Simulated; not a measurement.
# C₃HF₅: a spread of methods and bases

How do the results and run time of C₃HF₅ respond when the settings are drawn wide?

Program: an electronic-structure code, Gaussian basis. Level of theory: the settings change from run to run. These are calculated values, not measurements.

## (1) The molecule

The structure was relaxed beforehand with PBE0-D4 in a triple-zeta def2 set.

SMILES `FC1C(F)(F)C1(F)F`, 9 atoms, charge 0, spin multiplicity 1.

Atoms are counted from 1 here; the program's logs count them from 0.

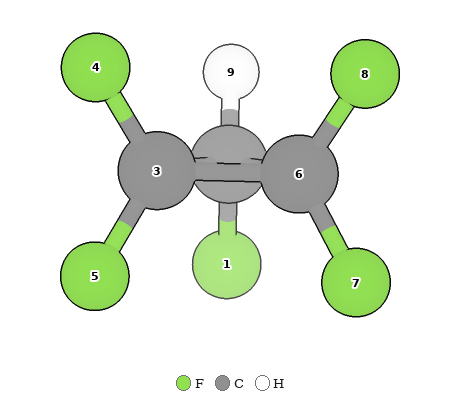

The geometry (fluorine green, carbon grey, hydrogen white); atoms are numbered from 1 in the order of the file.

Geometry (Å):

```xyz
9
C3HF5
F    -0.0307   -0.5814    1.8874
C    -0.5132   -0.2049    0.6936
C     0.2494    0.8107   -0.1297
F    -0.4404    1.7330   -0.7964
F     1.3885    1.2935    0.3462
C     0.2146   -0.6201   -0.5669
F     1.3244   -1.3365   -0.4575
F    -0.5065   -0.9808   -1.6256
H    -1.5976   -0.1597    0.6319
```

## (2) CAM-B3LYP/pcseg-2

Set apart from the defaults: a grid of angular degree 23, D3(BJ) dispersion.

in.yaml reads:

```yaml
crystal:
  periodic: [false, false, false]
  atoms:
    - {symbol: F, position_ang: [-0.030693, -0.581430, 1.887403]}
    - {symbol: C, position_ang: [-0.513223, -0.204899, 0.693557]}
    - {symbol: C, position_ang: [0.249432, 0.810714, -0.129711]}
    - {symbol: F, position_ang: [-0.440357, 1.732997, -0.796361]}
    - {symbol: F, position_ang: [1.388454, 1.293457, 0.346166]}
    - {symbol: C, position_ang: [0.214597, -0.620097, -0.566911]}
    - {symbol: F, position_ang: [1.324415, -1.336477, -0.457508]}
    - {symbol: F, position_ang: [-0.506497, -0.980784, -1.625576]}
    - {symbol: H, position_ang: [-1.597626, -0.159681, 0.631942]}
basis:
  gaussian: {orbitals: pcseg-2, final_grid: {core_spheres: 8, valence_spheres: 7, degree: 23}}
hamiltonian: {xc: {name: CAM-B3LYP}, dispersion: d3bj}
```

Launch:

```console
> dft run in.yaml --threads 4 --pin off --events-out ev --progress --plain --max-ram 11315MiB
```

Log:

```text
Functional definition: CAM-B3LYP
  name "CAM-B3LYP"
  cite "Yanai, Tew & Handy, Chem. Phys. Lett. 393, 51 (2004) doi:10.1016/j.cplett.2004.06.011"
  cite "Iikura, Tsuneda, Yanai & Hirao, J. Chem. Phys. 115, 3540 (2001) doi:10.1063/1.1383587"
  cite "Becke, Phys. Rev. A 38, 3098 (1988) doi:10.1103/PhysRevA.38.3098"
  cite "Lee, Yang & Parr, Phys. Rev. B 37, 785 (1988) doi:10.1103/PhysRevB.37.785"
  cite "Vosko, Wilk & Nusair, Can. J. Phys. 58, 1200 (1980) doi:10.1139/p80-159"
  parameter alpha = 0.19
  parameter beta = 0.46
  parameter omega = 0.33/bohr
  parameter ac = 0.81
  # Exact exchange under (alpha + beta erf(omega r))/r, Becke's under what is left of 1/r.
  exchange = (1 - alpha - beta)*b88_x + beta*b88_x_sr(omega) + alpha*exact_x + beta*exact_x_lr(omega)
  correlation = (1 - ac)*vwn5_c + ac*lyp_c
1307 factors; their error is unknown
288 factors; integrals over basis functions are off by at most 7.6e-6 eV
mean field evaluation 1: about -16709.0383 eV, gradient 4.5e1 eV
mean field evaluation 2: about -16709.2528 eV, gradient 4.6e1 eV
mean field evaluation 4: about -16711.9017 eV, gradient 1.7e0 eV
mean field evaluation 8: about -16711.9065 eV, gradient 3.8e-2 eV
mean field evaluation 16: about -16711.8885 eV, gradient 1.5e-4 eV
mean field -16711.88852987 eV, -614.1505757478 hartree, gradient 4.8e-5 eV, S^2 0.000000; 0 other end points of the search recorded, 0 dependent functions left out
reference -16711.88866275 eV, -614.1505806310 hartree; 32, 32 occupied and 222, 222 virtual orbitals, 1307 factors
Total energy: -16712.00139980 eV, -614.1547236413 hartree
```

Run time: 2.7 s. Hardware: 4 threads of Arm Neoverse V1, shared host; peak memory 0.61 GiB.

## (3) PBE/ANO-RCC-VTZP

Edit in.yaml of step 2 so:

```diff
@@ -13,3 +13,4 @@
 basis:
-  gaussian: {orbitals: pcseg-2, final_grid: {core_spheres: 8, valence_spheres: 7, degree: 23}}
-hamiltonian: {xc: {name: CAM-B3LYP}, dispersion: d3bj}
+  gaussian: {orbitals: ANO-RCC-VTZP}
+hamiltonian: {xc: {name: PBE}}
+output: {forces: true}
```

The command is unchanged.

Log (excerpt; [...] marks lines left out):

```text
Functional definition: PBE
  name "PBE"
  cite "Perdew, Burke & Ernzerhof, Phys. Rev. Lett. 77, 3865 (1996) doi:10.1103/PhysRevLett.77.3865"
  parent pbe
[...]
1757 factors; their error is unknown
[...]
mean field -16714.10986189 eV, -614.2322081939 hartree, gradient 4.7e-5 eV, S^2 0.000000; 0 other end points of the search recorded, 0 dependent functions left out
[...]
reference -16714.10993326 eV, -614.2322108166 hartree; 32, 32 occupied and 222, 222 virtual orbitals, 1757 factors
Total energy: -16714.10993326 eV, -614.2322108166 hartree
Relativity: scalar
Atom 0 at    -0.030693    -0.581430     1.887403 Å, force     0.232887    -0.230604     0.736299 eV/Å
Atom 1 at    -0.513223    -0.204899     0.693557 Å, force    -0.363943     0.030287    -0.070324 eV/Å
Atom 2 at     0.249432     0.810714    -0.129711 Å, force    -0.074535    -0.193071    -0.018955 eV/Å
Atom 3 at    -0.440357     1.732997    -0.796361 Å, force    -0.474082     0.636435    -0.442691 eV/Å
Atom 4 at     1.388454     1.293457     0.346166 Å, force     0.759984     0.328391     0.337963 eV/Å
Atom 5 at     0.214597    -0.620097    -0.566911 Å, force    -0.065916     0.173971     0.092983 eV/Å
Atom 6 at     1.324415    -1.336477    -0.457508 Å, force     0.739821    -0.494529     0.086520 eV/Å
Atom 7 at    -0.506497    -0.980784    -1.625576 Å, force    -0.495845    -0.258815    -0.716299 eV/Å
Atom 8 at    -1.597626    -0.159681     0.631942 Å, force    -0.258371     0.007936    -0.005496 eV/Å
Dipole moment:    -0.282631    -0.000943     0.025588 e Å
```

Wall time 6.5 s (4 threads of Arm Neoverse V1, shared host); peak memory 0.54 GiB.

Largest force 0.909 eV/Å, dipole 1.36 D.

## (4) PBE/def2-mTZVPP

Set apart from the defaults: unrestricted orbitals, atoms shaken by 0.08 Å, D4 dispersion.

in.yaml reads:

```yaml
crystal:
  periodic: [false, false, false]
  atoms:
    - {symbol: F, position_ang: [0.066334, -0.574079, 1.880799]}
    - {symbol: C, position_ang: [-0.618748, -0.187937, 0.740708]}
    - {symbol: C, position_ang: [0.255511, 0.746687, -0.057620]}
    - {symbol: F, position_ang: [-0.570988, 1.718417, -0.615889]}
    - {symbol: F, position_ang: [1.418478, 1.293519, 0.368138]}
    - {symbol: C, position_ang: [0.140583, -0.658511, -0.658941]}
    - {symbol: F, position_ang: [1.268471, -1.315429, -0.556145]}
    - {symbol: F, position_ang: [-0.492585, -1.014079, -1.598337]}
    - {symbol: H, position_ang: [-1.542807, -0.164454, 0.664173]}
basis:
  gaussian: {orbitals: def2-mTZVPP}
magnetization: {spin_polarized: true, initial_magnetization: 0}
hamiltonian: {xc: {name: PBE}, dispersion: d4}
```

Same command.

Log:

```text
Functional definition: PBE
  name "PBE"
  cite "Perdew, Burke & Ernzerhof, Phys. Rev. Lett. 77, 3865 (1996) doi:10.1103/PhysRevLett.77.3865"
  parent pbe
  parameter kappa = 0.804
  parameter beta = 0.06672455060314922
  exchange = pbe_x(kappa = kappa, mu = beta*pi^2/3)
  correlation = pbe_c(beta = beta)
1370 factors; their error is unknown
mean field evaluation 1: about -16693.7762 eV, gradient 3.5e1 eV
mean field evaluation 2: about -16692.2138 eV, gradient 4.1e1 eV
mean field evaluation 4: about -16697.9821 eV, gradient 2.2e0 eV
mean field evaluation 8: about -16697.9987 eV, gradient 6.7e-2 eV
mean field evaluation 16: about -16697.9680 eV, gradient 2.7e-4 eV
mean field -16697.96804320 eV, -613.6390072985 hartree, gradient 1.3e-5 eV, S^2 0.000000; 0 other end points of the search recorded, 0 dependent functions left out
reference -16697.96806780 eV, -613.6390082025 hartree; 32, 32 occupied and 150, 150 virtual orbitals, 1370 factors
Total energy: -16698.14586229 eV, -613.6455420294 hartree
```

It took 2.9 s on 4 threads of Arm Neoverse V1, shared host; peak memory 0.28 GiB.

⟨S²⟩ 0.000.

## (5) B2PLYP/cc-pVTZ-DK

Options: a grid of angular degree 11, the search for lower states set to off.

in.yaml reads:

```yaml
crystal:
  periodic: [false, false, false]
  atoms:
    - {symbol: F, position_ang: [-0.030693, -0.581430, 1.887403]}
    - {symbol: C, position_ang: [-0.513223, -0.204899, 0.693557]}
    - {symbol: C, position_ang: [0.249432, 0.810714, -0.129711]}
    - {symbol: F, position_ang: [-0.440357, 1.732997, -0.796361]}
    - {symbol: F, position_ang: [1.388454, 1.293457, 0.346166]}
    - {symbol: C, position_ang: [0.214597, -0.620097, -0.566911]}
    - {symbol: F, position_ang: [1.324415, -1.336477, -0.457508]}
    - {symbol: F, position_ang: [-0.506497, -0.980784, -1.625576]}
    - {symbol: H, position_ang: [-1.597626, -0.159681, 0.631942]}
basis:
  gaussian: {orbitals: cc-pVTZ-DK, final_grid: {core_spheres: 5, valence_spheres: 4, degree: 11}}
hamiltonian: {xc: {name: B2PLYP}}
scf: {lower_state_search: off}
```

Launched as before.

Log (excerpt; [...] marks lines left out):

```text
Functional definition: B2PLYP
  name "B2PLYP"
  cite "Grimme, J. Chem. Phys. 124, 034108 (2006) doi:10.1063/1.2148954"
  cite "Becke, Phys. Rev. A 38, 3098 (1988) doi:10.1103/PhysRevA.38.3098"
  cite "Lee, Yang & Parr, Phys. Rev. B 37, 785 (1988) doi:10.1103/PhysRevB.37.785"
[...]
1584 factors; integrals over basis functions are off by at most 1.1e-3 eV
[...]
mean field -16704.04056386 eV, -613.8621683164 hartree, gradient 7.1e-6 eV, S^2 0.000000; 0 other end points of the search recorded, 0 dependent functions left out
8 core orbitals not correlated: weight in the atoms' cores, before any rotation towards them, 1.000 or more for the frozen orbitals, at most 0.000 for the correlated occupied ones
reference -16704.04061771 eV, -613.8621702956 hartree; 24, 24 occupied and 222, 222 virtual orbitals, 1584 factors
second order -55.22602350 eV of doubles, -0.00000000 eV of singles
Total energy: -16718.95164406 eV, -614.4101404067 hartree
Relativity: scalar
Checks for a lower state left out: stability, starts, cluster_reference, orbital_swaps, neighbouring_geometries, increment
```

Run time: 3.2 s. Hardware: 4 threads of Arm Neoverse V1, shared host; peak memory 0.64 GiB.

## (6) RPBE/aug-cc-pVDZ

Set apart from the defaults: D4 dispersion, high accuracy.

Edit in.yaml of step 5 so:

```diff
@@ -13,4 +13,5 @@
 basis:
-  gaussian: {orbitals: cc-pVTZ-DK, final_grid: {core_spheres: 5, valence_spheres: 4, degree: 11}}
-hamiltonian: {xc: {name: B2PLYP}}
-scf: {lower_state_search: off}
+  gaussian: {orbitals: aug-cc-pVDZ}
+hamiltonian: {xc: {name: RPBE}, dispersion: d4}
+accuracy: high
+output: {forces: true}
```

Launched as before.

Log (excerpt; [...] marks lines left out):

```text
Functional definition: RPBE
  name "RPBE"
  cite "Hammer, Hansen & Nørskov, Phys. Rev. B 59, 7413 (1999) doi:10.1103/PhysRevB.59.7413"
  cite "Perdew, Burke & Ernzerhof, Phys. Rev. Lett. 77, 3865 (1996) doi:10.1103/PhysRevLett.77.3865"
[...]
3926 factors; integrals over basis functions are off by at most 2.8e-9 eV
[...]
mean field -16710.00148375 eV, -614.0812280820 hartree, gradient 3.2e-8 eV, S^2 0.000000; 0 other end points of the search recorded, 0 dependent functions left out
[...]
reference -16710.00149124 eV, -614.0812283572 hartree; 32, 32 occupied and 161, 161 virtual orbitals, 3926 factors
Total energy: -16710.72157475 eV, -614.1076909380 hartree
Atom 0 at    -0.030693    -0.581430     1.887403 Å, force     0.466940    -0.407028     1.295037 eV/Å
Atom 1 at    -0.513223    -0.204899     0.693557 Å, force    -0.618433     0.102147    -0.285234 eV/Å
Atom 2 at     0.249432     0.810714    -0.129711 Å, force    -0.159060    -0.468509     0.016364 eV/Å
Atom 3 at    -0.440357     1.732997    -0.796361 Å, force    -0.852199     1.095618    -0.800131 eV/Å
Atom 4 at     1.388454     1.293457     0.346166 Å, force     1.362977     0.554963     0.598149 eV/Å
Atom 5 at     0.214597    -0.620097    -0.566911 Å, force    -0.138553     0.386116     0.277309 eV/Å
Atom 6 at     1.324415    -1.336477    -0.457508 Å, force     1.328537    -0.854381     0.167487 eV/Å
Atom 7 at    -0.506497    -0.980784    -1.625576 Å, force    -0.889158    -0.422587    -1.264082 eV/Å
Atom 8 at    -1.597626    -0.159681     0.631942 Å, force    -0.501051     0.013661    -0.004900 eV/Å
Dipole moment:    -0.276242    -0.000717     0.024339 e Å
```

It took 12 s on 4 threads of Arm Neoverse V1, shared host; peak memory 1.1 GiB.

Largest force 1.602 eV/Å, dipole 1.33 D.

(Part 1 of 2 ends here.)
